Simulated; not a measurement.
# SiC5: one candidate of a structure search, part 4 of 4

The task: take a trial cell of SiC5 to zero force and stress.

DFT PBE, scalar-relativistic, plane waves, PAW. The steps go on from the part before.

## (6) Full relaxation

The end of the coarse run is made exact in the group found at a tolerance of 0.06 Å and reduced to its primitive cell. The moments had died out, so spin is switched off.

input.yaml

```yaml
crystal:
  lattice:
    - [0.0, 3.0463778031, 3.0463778031]
    - [3.0463778031, 0.0, 3.0463778031]
    - [3.0463778031, 3.0463778031, 0.0]
  atoms:
    - { symbol: Si, position: [0.5, 0.5, 0.5] }
    - { symbol: C, position: [0.9089991146, 0.9089991146, 0.9089991146] }
    - { symbol: C, position: [0.2730026562, 0.9089991146, 0.9089991146] }
    - { symbol: C, position: [0.9089991146, 0.2730026562, 0.9089991146] }
    - { symbol: C, position: [0.9089991146, 0.9089991146, 0.2730026562] }
    - { symbol: C, position: [0.25, 0.25, 0.25] }
basis:
  ecutwfc: 420
kpoints:
  mp_grid: { grid: [10, 10, 10] }
hamiltonian:
  xc: pbe
scf:
  occupations: { method: gaussian, width: 0.1 }
output:
  forces: true
  stress: true
  eigenvalues: true
  write_density: true
  write_potential: true
  elf: true
  volumetric_format: npy
relax:
  adjacent_minimum: "off"
  f_tol: 0.01
  max_steps: 80
  cell: { stress_tol: 0.05 }
```

Started as:

```
dft run input.yaml --threads 1 --pin off --max-ram 2560MiB --backend cpu --events-out ev --progress --plain --runs-dir out
```

The log of the run:

```text
Warning: RAYON_NUM_THREADS=1 ignored (pool sized by the plan → 1); use --threads N
[... 9 set-up lines as earlier in the session ...]
Crystal: 6 atoms, lattice volume = 56.543 Å³
Basis set: ecut = 420 eV, 1067 PW (Γ), exchange–correlation on 60×60×60 points (8 copies of the dense FFT grid, shifted against one another)
Bands: 18, of which v1, the nominal top of the filled ones, is band 12 counted from 1 (11 counted from 0)
[... 1 set-up line as earlier in the session ...]
Space group: F-43m (ITA 216), of the structure as read, at distance tolerance 3.8e-5 Å
k-points: 47 of 1000 (time reversal used)
[... 5 set-up lines as earlier in the session ...]
Initial density: superposition of atomic densities (neutral atoms: chi_scale 0, normalization atom), corrected by the library's trained network
[... 2 set-up lines as earlier in the session ...]
SCF iter   1: F=—  HF=-1871.245285 eV  |F-HF|=—  |Δ(HF+E_count)|=         —  Δρ=3.69e-2  dr2=1.53e0  ethr=1.77e-3  ⟨swp⟩=5.7  Hψ=4459  notcnv=0
preconditioner: auto → Kerker (q_TF=auto, 2.365 Å⁻¹)  [metal: Δε(μ)=0.089 eV  Ē_g=9.568 eV  σ=0.100 eV  W_gap=0.41  n_scr=14 (ndim 8)  ℏωp=24.2 eV  f_vac=0.000  D(μ)=1.73/eV (n_scr^D=14)]
SCF iter   2: F=—  HF=-1871.097832 eV  |F-HF|=—  |Δ(HF+E_count)|=   1.47e-1  Δρ=1.83e-2  dr2=3.99e-1  ethr=1.77e-3  ⟨swp⟩=1.9  Hψ=1326  notcnv=0  defer=1
SCF iter   3: F=—  HF=-1871.052911 eV  |F-HF|=—  |Δ(HF+E_count)|=   4.49e-2  Δρ=3.10e-3  dr2=4.61e-3  ethr=1.66e-3  ⟨swp⟩=2.0  Hψ=952  notcnv=0  defer=1
SCF iter   4: F=—  HF=-1871.052641 eV  |F-HF|=—  |Δ(HF+E_count)|=   2.71e-4  Δρ=1.33e-3  dr2=2.05e-3  ethr=1.92e-5  ⟨swp⟩=2.4  Hψ=1369  notcnv=0  defer=16
SCF iter   5: F=—  HF=-1871.052442 eV  |F-HF|=—  |Δ(HF+E_count)|=   1.99e-4  Δρ=2.25e-4  dr2=3.12e-5  ethr=8.56e-6  ⟨swp⟩=1.0  Hψ=800  notcnv=0  defer=16
SCF iter   6: F=—  HF=-1871.052446 eV  |F-HF|=—  |Δ(HF+E_count)|=   3.90e-6  Δρ=1.34e-4  dr2=1.41e-5  ethr=1.30e-7  ⟨swp⟩=2.1  Hψ=1084  notcnv=0  defer=47
SCF iter   7: F=—  HF=-1871.052445 eV  |F-HF|=—  |Δ(HF+E_count)|=   9.96e-7  Δρ=3.37e-5  dr2=9.30e-7  ethr=5.88e-8  ⟨swp⟩=1.0  Hψ=800  notcnv=0  defer=47
SCF iter   8: F=-1871.052445 eV  HF=-1871.052445 eV  |F-HF|=1.06e-9  |Δ(HF+E_count)|=   8.91e-8  Δρ=1.59e-6  dr2=1.95e-9  ethr=4.17e-10  ⟨swp⟩=12.5  Hψ=5738  notcnv=0
SCF 1 converged in 8 iterations: F = -1871.052445 eV  dr2 = 1.95e-9
relax step   1: F+E_penalty+E_count = -1871.05244458 eV  Δ(F+E_penalty+E_count) = +0.000e0 eV  max|allowed force component| = 5.424e-4 eV/Å  Δτ_max = 0.0000 Å  P = -0.713 GPa  Ω = 56.543 Å³  (8 SCF iters, dr2 threshold 1.00e-7 eV, accepted)
Crystal: 6 atoms, lattice volume = 56.097 Å³
[... 2 set-up lines as earlier in the session ...]
iter 1 solved again at ethr=4.45e-7 eV; its pass at ethr=3.10e-3 eV (dr2=1.07e-4 eV) is discarded
SCF iter   1: F=—  HF=-1871.054732 eV  |F-HF|=—  |Δ(HF+E_count)|=         —  Δρ=3.92e-4  dr2=8.72e-5  ethr=4.45e-7  ⟨swp⟩=2.0  Hψ=5524  notcnv=0
preconditioner: auto → Kerker (q_TF=auto, 2.368 Å⁻¹)  [metal: Δε(μ)=0.034 eV  Ē_g=9.471 eV  σ=0.100 eV  W_gap=0.19  n_scr=14 (ndim 8)  ℏωp=24.3 eV  f_vac=0.000  D(μ)=2.95/eV (n_scr^D=26)]
SCF iter   2: F=—  HF=-1871.054723 eV  |F-HF|=—  |Δ(HF+E_count)|=   8.40e-6  Δρ=2.32e-4  dr2=3.16e-5  ethr=3.63e-7  ⟨swp⟩=1.0  Hψ=846  notcnv=0
iter 3 did not close the SCF: its close was put off for the readings that it lacked (scf_convergence_deferred on its scf_iter line)
SCF iter   3: F=-1871.054719 eV  HF=-1871.054719 eV  |F-HF|=4.37e-8  |Δ(HF+E_count)|=   4.50e-6  Δρ=2.17e-5  dr2=1.76e-7  ethr=1.32e-7  ⟨swp⟩=2.8  Hψ=1381  notcnv=0
iter 4 did not close the SCF: its close was put off for the readings that it lacked (scf_convergence_deferred on its scf_iter line)
SCF iter   4: F=-1871.054719 eV  HF=-1871.054719 eV  |F-HF|=2.81e-9  |Δ(HF+E_count)|=   3.78e-8  Δρ=3.20e-6  dr2=6.16e-9  ethr=7.34e-10  ⟨swp⟩=2.1  Hψ=1342  notcnv=0
iter 5 did not close the SCF: its close was put off for the readings that it lacked (scf_convergence_deferred on its scf_iter line)
SCF iter   5: F=-1871.054719 eV  HF=-1871.054719 eV  |F-HF|=5.18e-11  |Δ(HF+E_count)|=  4.36e-10  Δρ=5.35e-7  dr2=7.09e-11  ethr=2.57e-11  ⟨swp⟩=2.9  Hψ=1490  notcnv=0
SCF iter   6: F=-1871.054719 eV  HF=-1871.054719 eV  |F-HF|=9.09e-13  |Δ(HF+E_count)|=  6.18e-11  Δρ=7.39e-8  dr2=3.93e-12  ethr=1.00e-12  ⟨swp⟩=4.9  Hψ=3826  notcnv=0
SCF 2 converged in 6 iterations: F = -1871.054719 eV  dr2 = 3.93e-12
relax step   2: F+E_penalty+E_count = -1871.05471890 eV  Δ(F+E_penalty+E_count) = -2.274e-3 eV  max|allowed force component| = 5.589e-3 eV/Å  Δτ_max = 0.0024 Å  P = -0.077 GPa  Ω = 56.097 Å³  energy of the carried Pulay correction = +1.211e-3 eV  (6 SCF iters, dr2 threshold 6.00e-7 eV, accepted)
Crystal: 6 atoms, lattice volume = 56.068 Å³
iter 1 solved again at ethr=1.03e-8 eV; its pass at ethr=3.10e-3 eV (dr2=2.47e-6 eV) is discarded
SCF iter   1: F=—  HF=-1871.054806 eV  |F-HF|=—  |Δ(HF+E_count)|=         —  Δρ=4.66e-5  dr2=2.33e-6  ethr=1.03e-8  ⟨swp⟩=2.5  Hψ=5382  notcnv=0
preconditioner: auto → Kerker (q_TF=auto, 2.369 Å⁻¹)  [metal: Δε(μ)=0.036 eV  Ē_g=9.473 eV  σ=0.100 eV  W_gap=0.20  n_scr=14 (ndim 8)  ℏωp=24.3 eV  f_vac=0.000  D(μ)=2.94/eV (n_scr^D=26)]
SCF iter   2: F=—  HF=-1871.054806 eV  |F-HF|=—  |Δ(HF+E_count)|=   2.28e-7  Δρ=2.77e-5  dr2=8.69e-7  ethr=9.71e-9  ⟨swp⟩=1.0  Hψ=846  notcnv=0
iter 3 did not close the SCF: its close was put off for the readings that it lacked (scf_convergence_deferred on its scf_iter line)
SCF iter   3: F=-1871.054805 eV  HF=-1871.054805 eV  |F-HF|=8.24e-10  |Δ(HF+E_count)|=   1.73e-7  Δρ=3.08e-6  dr2=3.48e-9  ethr=3.62e-9  ⟨swp⟩=2.6  Hψ=1426  notcnv=0
iter 4 did not close the SCF: its close was put off for the readings that it lacked (scf_convergence_deferred on its scf_iter line)
SCF iter   4: F=-1871.054805 eV  HF=-1871.054805 eV  |F-HF|=1.99e-10  |Δ(HF+E_count)|=  2.86e-10  Δρ=5.75e-7  dr2=2.98e-10  ethr=1.45e-11  ⟨swp⟩=2.5  Hψ=1484  notcnv=0
iter 5 did not close the SCF: its close was put off for the readings that it lacked (scf_convergence_deferred on its scf_iter line)
SCF iter   5: F=-1871.054805 eV  HF=-1871.054805 eV  |F-HF|=2.05e-12  |Δ(HF+E_count)|=  2.46e-11  Δρ=1.02e-7  dr2=6.58e-12  ethr=1.24e-12  ⟨swp⟩=2.3  Hψ=1276  notcnv=0
SCF iter   6: F=-1871.054805 eV  HF=-1871.054805 eV  |F-HF|=4.55e-13  |Δ(HF+E_count)|=    0.00e0  Δρ=3.55e-8  dr2=6.50e-13  ethr=1.00e-12  ⟨swp⟩=4.0  Hψ=3464  notcnv=0
SCF 3 converged in 6 iterations: F = -1871.054805 eV  dr2 = 6.50e-13
relax step   3: F+E_penalty+E_count = -1871.05480543 eV  Δ(F+E_penalty+E_count) = -8.653e-5 eV  max|allowed force component| = 3.728e-3 eV/Å  Δτ_max = 0.0001 Å  P = -0.022 GPa  Ω = 56.068 Å³  energy of the carried Pulay correction = +1.291e-3 eV  (6 SCF iters, accepted)
[... 1 set-up line as earlier in the session ...]
iter 1 solved again at ethr=1.02e-7 eV; its pass at ethr=3.10e-3 eV (dr2=2.44e-5 eV) is discarded
SCF iter   1: F=—  HF=-1871.053659 eV  |F-HF|=—  |Δ(HF+E_count)|=         —  Δρ=3.74e-5  dr2=1.31e-7  ethr=1.02e-7  ⟨swp⟩=3.1  Hψ=6709  notcnv=0
SCF iter   2: F=—  HF=-1871.053658 eV  |F-HF|=—  |Δ(HF+E_count)|=   7.05e-7  Δρ=2.01e-5  dr2=3.62e-8  ethr=5.44e-10  ⟨swp⟩=2.7  Hψ=1405  notcnv=0
SCF iter   3: F=—  HF=-1871.053659 eV  |F-HF|=—  |Δ(HF+E_count)|=   8.11e-8  Δρ=9.31e-7  dr2=1.97e-10  ethr=1.51e-10  ⟨swp⟩=2.0  Hψ=1371  notcnv=0
iter 4 did not close the SCF: its close was put off for the readings that it lacked (scf_convergence_deferred on its scf_iter line)
SCF iter   4: F=-1871.053659 eV  HF=-1871.053659 eV  |F-HF|=5.23e-12  |Δ(HF+E_count)|=  1.69e-10  Δρ=1.71e-7  dr2=1.16e-11  ethr=1.00e-12  ⟨swp⟩=2.4  Hψ=1356  notcnv=0
iter 5 did not close the SCF: its close was put off for the readings that it lacked (scf_convergence_deferred on its scf_iter line)
SCF iter   5: F=-1871.053659 eV  HF=-1871.053659 eV  |F-HF|=1.36e-12  |Δ(HF+E_count)|=  6.82e-13  Δρ=3.94e-8  dr2=1.21e-12  ethr=1.00e-12  ⟨swp⟩=1.0  Hψ=846  notcnv=0
iter 6 did not close the SCF: its close was put off for the readings that it lacked (scf_convergence_deferred on its scf_iter line)
SCF iter   6: F=-1871.053659 eV  HF=-1871.053659 eV  |F-HF|=4.55e-13  |Δ(HF+E_count)|=  9.09e-13  Δρ=1.84e-8  dr2=2.84e-13  ethr=1.00e-12  ⟨swp⟩=1.0  Hψ=846  notcnv=0
iter 7 did not close the SCF: its close was put off for the readings that it lacked (scf_convergence_deferred on its scf_iter line)
SCF iter   7: F=-1871.053659 eV  HF=-1871.053659 eV  |F-HF|=2.27e-13  |Δ(HF+E_count)|=  2.27e-13  Δρ=2.18e-9  dr2=2.30e-15  ethr=1.00e-12  ⟨swp⟩=1.0  Hψ=846  notcnv=0
SCF iter   8: F=-1871.053659 eV  HF=-1871.053659 eV  |F-HF|=4.55e-13  |Δ(HF+E_count)|=  2.27e-13  Δρ=7.56e-10  dr2=4.54e-16  ethr=1.00e-12  ⟨swp⟩=2.8  Hψ=2551  notcnv=0
SCF 4 converged in 8 iterations: F = -1871.053659 eV  dr2 = 4.54e-16
relax step   4: F+E_penalty+E_count = -1871.05365851 eV  Δ(F+E_penalty+E_count) = +1.147e-3 eV  max|allowed force component| = 3.968e-3 eV/Å  Δτ_max = 0.0000 Å  P = -0.055 GPa  Ω = 56.068 Å³  stress off target by 5.53e-2 GPa  SCF on the basis re-selected at this cell (its energy is not comparable with the rows above)  (8 SCF iters)
basis re-selected at this cell: Δ(F+E_penalty+E_count) = +1.147e-3 eV, ΔP = -0.033 GPa vs the last step (what re-selecting the basis moved, of the pressure what is left beyond the Pulay correction that the steps carried, after the strain that the cell walked since its last selection, with what the two solves' SCF thresholds leave and, on support functions, any second-order correction that the steps lacked; it is no measure of the basis error at this ecutwfc). This SCF's stress stands 5.53e-2 GPa from its target on what of the cell is left free (relax.cell.stress_tol is 5.00e-2 GPa) and its largest allowed force component is 3.97e-3 eV/Å (relax.f_tol is 1.00e-2 eV/Å): not within both, so this SCF does not close the relaxation
Crystal: 6 atoms, lattice volume = 56.046 Å³
iter 1 solved again at ethr=2.57e-8 eV; its pass at ethr=3.10e-3 eV (dr2=6.17e-6 eV) is discarded
SCF iter   1: F=—  HF=-1871.053722 eV  |F-HF|=—  |Δ(HF+E_count)|=         —  Δρ=7.43e-5  dr2=6.17e-6  ethr=2.57e-8  ⟨swp⟩=1.0  Hψ=4919  notcnv=0
preconditioner: auto → Kerker (q_TF=auto, 2.369 Å⁻¹)  [metal: Δε(μ)=0.036 eV  Ē_g=9.476 eV  σ=0.100 eV  W_gap=0.20  n_scr=14 (ndim 8)  ℏωp=24.3 eV  f_vac=0.000  D(μ)=2.94/eV (n_scr^D=26)]
SCF iter   2: F=—  HF=-1871.053722 eV  |F-HF|=—  |Δ(HF+E_count)|=   6.54e-7  Δρ=4.33e-5  dr2=2.21e-6  ethr=2.57e-8  ⟨swp⟩=1.0  Hψ=846  notcnv=0
SCF iter   3: F=—  HF=-1871.053721 eV  |F-HF|=—  |Δ(HF+E_count)|=   4.51e-7  Δρ=4.44e-6  dr2=1.19e-8  ethr=9.20e-9  ⟨swp⟩=2.1  Hψ=1402  notcnv=0
iter 4 did not close the SCF: its close was put off for the readings that it lacked (scf_convergence_deferred on its scf_iter line)
SCF iter   4: F=-1871.053721 eV  HF=-1871.053721 eV  |F-HF|=1.26e-10  |Δ(HF+E_count)|=  4.25e-10  Δρ=1.06e-6  dr2=4.32e-10  ethr=4.94e-11  ⟨swp⟩=2.4  Hψ=1385  notcnv=0
iter 5 did not close the SCF: its close was put off for the readings that it lacked (scf_convergence_deferred on its scf_iter line)
SCF iter   5: F=-1871.053721 eV  HF=-1871.053721 eV  |F-HF|=1.55e-11  |Δ(HF+E_count)|=  2.73e-11  Δρ=2.10e-7  dr2=3.66e-11  ethr=1.80e-12  ⟨swp⟩=2.2  Hψ=1379  notcnv=0
SCF iter   6: F=-1871.053721 eV  HF=-1871.053721 eV  |F-HF|=0.00e0  |Δ(HF+E_count)|=  4.09e-12  Δρ=6.10e-8  dr2=2.22e-12  ethr=1.00e-12  ⟨swp⟩=4.5  Hψ=3593  notcnv=0
SCF 5 converged in 6 iterations: F = -1871.053721 eV  dr2 = 2.22e-12
relax step   5: F+E_penalty+E_count = -1871.05372117 eV  Δ(F+E_penalty+E_count) = -6.266e-5 eV  max|allowed force component| = 6.457e-5 eV/Å  Δτ_max = 0.0000 Å  P = -0.001 GPa  Ω = 56.046 Å³  energy of the carried Pulay correction = +5.851e-5 eV  (6 SCF iters, accepted)
iter 1 solved again at ethr=9.89e-8 eV; its pass at ethr=3.10e-3 eV (dr2=2.37e-5 eV) is discarded
SCF iter   1: F=—  HF=-1871.053626 eV  |F-HF|=—  |Δ(HF+E_count)|=         —  Δρ=3.13e-6  dr2=1.54e-9  ethr=9.89e-8  ⟨swp⟩=3.2  Hψ=6714  notcnv=0
eigensolver tolerance schedule: the retry pair's looser diagonalisation over-reported the residual by 15376.05 of it (diagonalisation noise at 0.96 of the residual, at the tolerance the schedule requests for it); recorded, not acted on — ethr = c·dr2/N_el stays at c = 1.0e-1
preconditioner: auto → Kerker (q_TF=auto, 2.369 Å⁻¹)  [metal: Δε(μ)=0.036 eV  Ē_g=9.476 eV  σ=0.100 eV  W_gap=0.20  n_scr=14 (ndim 8)  ℏωp=24.3 eV  f_vac=0.000  D(μ)=2.95/eV (n_scr^D=26)]
SCF iter   2: F=—  HF=-1871.053626 eV  |F-HF|=—  |Δ(HF+E_count)|=   3.94e-7  Δρ=1.70e-6  dr2=2.84e-10  ethr=6.43e-12  ⟨swp⟩=3.3  Hψ=1859  notcnv=0
iter 3 did not close the SCF: its close was put off for the readings that it lacked (scf_convergence_deferred on its scf_iter line)
SCF iter   3: F=-1871.053626 eV  HF=-1871.053626 eV  |F-HF|=2.05e-11  |Δ(HF+E_count)|=  5.30e-10  Δρ=3.51e-7  dr2=1.28e-11  ethr=1.18e-12  ⟨swp⟩=2.9  Hψ=1474  notcnv=0
iter 4 did not close the SCF: its close was put off for the readings that it lacked (scf_convergence_deferred on its scf_iter line)
SCF iter   4: F=-1871.053626 eV  HF=-1871.053626 eV  |F-HF|=4.55e-13  |Δ(HF+E_count)|=  2.18e-11  Δρ=7.66e-8  dr2=1.13e-12  ethr=1.00e-12  ⟨swp⟩=1.0  Hψ=846  notcnv=0
iter 5 did not close the SCF: its close was put off for the readings that it lacked (scf_convergence_deferred on its scf_iter line)
SCF iter   5: F=-1871.053626 eV  HF=-1871.053626 eV  |F-HF|=2.27e-13  |Δ(HF+E_count)|=  4.55e-13  Δρ=1.69e-8  dr2=1.28e-13  ethr=1.00e-12  ⟨swp⟩=1.0  Hψ=846  notcnv=0
iter 6 did not close the SCF: its close was put off for the readings that it lacked (scf_convergence_deferred on its scf_iter line)
SCF iter   6: F=-1871.053626 eV  HF=-1871.053626 eV  |F-HF|=6.82e-13  |Δ(HF+E_count)|=  9.09e-13  Δρ=3.68e-9  dr2=6.66e-15  ethr=1.00e-12  ⟨swp⟩=1.0  Hψ=846  notcnv=0
SCF iter   7: F=-1871.053626 eV  HF=-1871.053626 eV  |F-HF|=0.00e0  |Δ(HF+E_count)|=  4.55e-13  Δρ=4.70e-10  dr2=1.80e-16  ethr=1.00e-12  ⟨swp⟩=2.2  Hψ=2461  notcnv=0
SCF 6 converged in 7 iterations: F = -1871.053626 eV  dr2 = 1.80e-16
relax step   6: F+E_penalty+E_count = -1871.05362568 eV  Δ(F+E_penalty+E_count) = +9.549e-5 eV  max|allowed force component| = 8.542e-5 eV/Å  Δτ_max = 0.0000 Å  P = -0.002 GPa  Ω = 56.046 Å³  stress off target by 2.49e-3 GPa  SCF on the basis re-selected at this cell (its energy is not comparable with the rows above)  (7 SCF iters)
basis re-selected at this cell: Δ(F+E_penalty+E_count) = +9.549e-5 eV, ΔP = -0.001 GPa vs the last step (what re-selecting the basis moved, of the pressure what is left beyond the Pulay correction that the steps carried, after the strain that the cell walked since its last selection, with what the two solves' SCF thresholds leave and, on support functions, any second-order correction that the steps lacked; it is no measure of the basis error at this ecutwfc). This SCF's stress stands 2.49e-3 GPa from its target on what of the cell is left free (relax.cell.stress_tol is 5.00e-2 GPa) and its largest allowed force component is 8.54e-5 eV/Å (relax.f_tol is 1.00e-2 eV/Å): within both
SCF converged after 7 iterations
Free energy (F): -1871.053626 eV
Harris-Foulkes:  -1871.053626 eV  (|F-HF|=0.00e0)
Internal energy: -1871.038892 eV  (E = F + TS)
E sigma→0 (E₀):  -1871.046259 eV
Entropy (-TS):   -0.014734 eV (-2.456 meV/atom)
Fermi energy:    8.271626 eV
--- Per-component energies (eV) ---
  E_band       = 36.426352
  E_kinetic    = 452.121500
  E_local      = -499.102742  (includes V_loc(G=0)·N_el)
  E_nonlocal   = 165.385427
  E_hartree    = 139.568647
  E_xc         = -288.167443
  E_vxc        = -334.666983  (∫ρ·V_xc dr)
  E_paw        = -1001.156882  (= ΣΔE_a)
  E_vpaw       = -26.448172  (= ΣTr[D̂ρ^β])
  E_aug_tail   = 0.000027  (compensation charges beyond the density's cutoff)
  E_ewald      = -839.687425
  E_smearing   = -0.014734  (= −TS)
  E_closure    = 0.000000  (closes the sum)
  Σ components = -1871.053626   (vs F -1871.053626, Δ=0.00e0)
--- Forces (eV/Å), atoms counted from 1 ---
  atom   1  Si    -0.00000000    -0.00000000    -0.00000000
  atom   2  C      0.00008542     0.00008542     0.00008542
  atom   3  C      0.00008542    -0.00008542    -0.00008542
  atom   4  C     -0.00008542     0.00008542    -0.00008542
  atom   5  C     -0.00008542    -0.00008542     0.00008542
  atom   6  C      0.00000000     0.00000000     0.00000000
  max |Σ_I F_I| component: 3.98e-16 eV/Å
--- Stress (GPa, compression-positive) ---
       -0.002494      -0.000000      -0.000000
       -0.000000      -0.002494       0.000000
       -0.000000       0.000000      -0.002494
  P = ⅓ Tr σ = -0.0025 GPa (-0.025 kbar)
--- Band table (eV; the first three rows and the last of 47) ---
  k-point 0: bands = ["-12.2157", "-3.2065", "-0.5978", "-0.5978", "-0.5978", "2.3834", "4.3640", "4.3640", "4.3640", "5.7189", "5.7189", "7.4321", "7.9204", "7.9204", "7.9204", "12.5425", "12.5425", "12.5425"]
  k-point 1: bands = ["-12.1896", "-3.3644", "-0.6297", "-0.6297", "-0.4981", "2.1314", "4.4469", "4.4469", "4.8310", "5.4959", "5.4959", "6.7658", "8.2865", "8.2865", "8.6470", "12.4284", "12.5323", "12.5323"]
  k-point 2: bands = ["-12.1197", "-3.7183", "-0.7069", "-0.7069", "-0.4409", "2.0305", "4.3866", "4.3866", "5.2511", "5.4687", "5.4687", "6.5905", "8.9295", "8.9295", "9.1120", "12.5133", "12.5309", "12.5309"]
  k-point 46: bands = ["-11.8369", "-3.9212", "-2.3540", "-2.3413", "1.4925", "1.5194", "3.1853", "4.2293", "6.2895", "7.6161", "7.7443", "8.0113", "8.9744", "9.1871", "9.7243", "11.3524", "13.1888", "13.4839"]
--- Relaxed structure (4 steps of the walk, 4 accepted, 2 SCFs on fresh bases) ---
  F+E_penalty+E_count = -1871.05362568 eV   max|allowed force component| = 8.542e-5 eV/Å   (the final SCF, on the basis selected at the relaxed cell)
  cell:  # Å, volume = 56.0459 Å³
    - [-5.541094430800618e-34, 3.0374191147902847, 3.0374191147902847]
    - [3.0374191147902847, 1.1846801567932271e-33, 3.0374191147902847]
    - [3.0374191147902847, 3.0374191147902847, 6.305584178200511e-34]
  atoms:
    - { symbol: Si, position: [0.5, 0.5, 0.5] }
    - { symbol: C, position: [0.9087630190547196, 0.9087630190547196, 0.9087630190547196] }
    - { symbol: C, position: [0.2737109428358415, 0.9087630190547196, 0.9087630190547195] }
    - { symbol: C, position: [0.9087630190547196, 0.2737109428358415, 0.9087630190547195] }
    - { symbol: C, position: [0.9087630190547196, 0.9087630190547196, 0.2737109428358415] }
    - { symbol: C, position: [0.25, 0.25, 0.25] }
```

Wall time 35 s (1 thread of Intel Xeon at 2.70GHz, shared host); peak memory 0.39 GiB.

The steps of the relaxation:

```
step  energy from step 1 (eV/cell)  largest force component (eV/Å)  pressure (GPa)  volume (Å³)
   1                        0.0000                          0.0005           -0.71        56.54
   2                       -0.0023                          0.0056           -0.08        56.10
   3                       -0.0024                          0.0037           -0.02        56.07
   4                       -0.0012                          0.0040           -0.06        56.07
   5                       -0.0013                          0.0001            0.00        56.05
   6                       -0.0012                          0.0001            0.00        56.05
```

Step 1 is the start. Steps 4, 6 each repeat the geometry before them on a plane-wave basis chosen anew, so the energy can jump there without any move.

Lengths and angles in the start's conventional setting:

|  | before | after | change |
| --- | --- | --- | --- |
| a (Å) | 6.093 | 6.075 | -0.3 % |
| b (Å) | 6.093 | 6.075 | -0.3 % |
| c (Å) | 6.093 | 6.075 | -0.3 % |
| volume (Å³/atom) | 9.42 | 9.34 | -0.9 % |
| shortest distance (Å) | 1.568 | 1.568 | 0.0 % |
| space group (0.01 Å) | F-43m | F-43m | same |

Forces and stress were held to the start's 24 operations: a distortion of lower symmetry was not tested.

Axes a, b and c in the maps are those of this run's conventional cell (a, b, c = 6.075, 6.075, 6.075 Å).

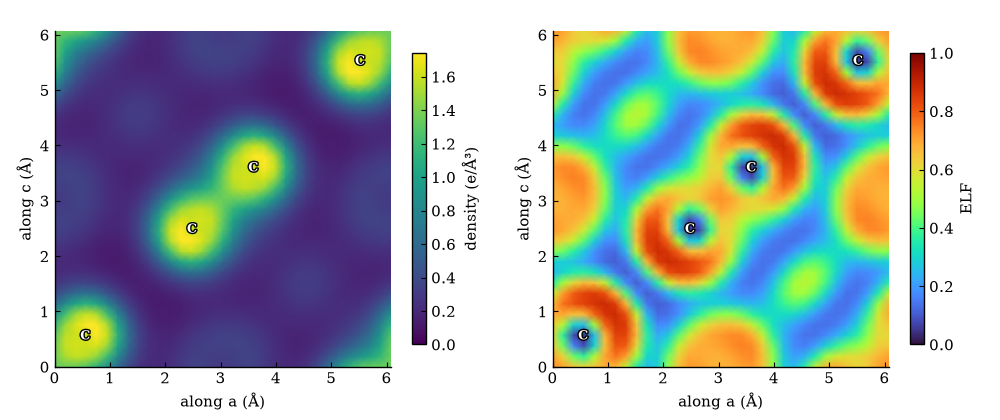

Density (left) and ELF (right) in a lattice plane of the grid's cell (edges 6.07 and 6.07 Å, at 0.091 of the third edge), which holds C. Only atoms in the plane are labelled. Both are smooth fields of the valence electrons: close to the nuclei they are not physical.

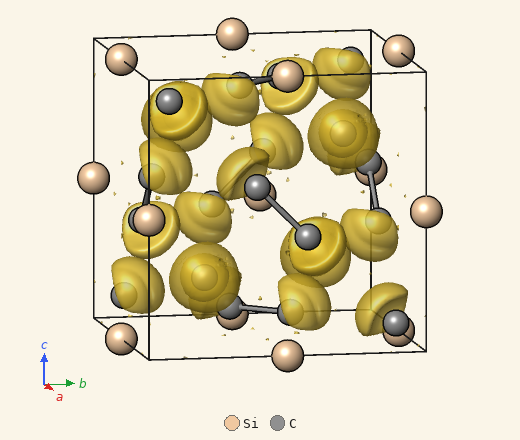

Surface of ELF = 0.80, drawn in one cell.

Outside the cores ELF peaks at 0.92 beside C, off the lines to its neighbours, 0.7 Å from C; 0.86 in the shell around C, 0.7 Å from C; 0.80 on the C–C line, 0.8 Å from C.

## (7) Results

What follows sums up all 4 parts. Changes of volume or cell count from the first structure of part 1.

| quantity | value |
| --- | --- |
| symmetry at the end (tolerance 0.05 Å) | space group F-43m (No. 216) |
| conventional cell | a = 6.075 Å, b = 6.075 Å, c = 6.075 Å, α = 90.00°, β = 90.00°, γ = 90.00° |
| volume | 9.34 Å³/atom |
| energy over the elements | +3.25 eV/atom |
| gap on the mesh | none (metal) |

What this shows: The space group F-43m (No. 216) is kept, and the volume per atom shrinks by 31.1 % from the first guess. The formation energy is positive, so the separate elements lie lower. No finished test with a distortion of lower symmetry is shown, so the end may be a saddle point. Other magnetic orders were not searched.
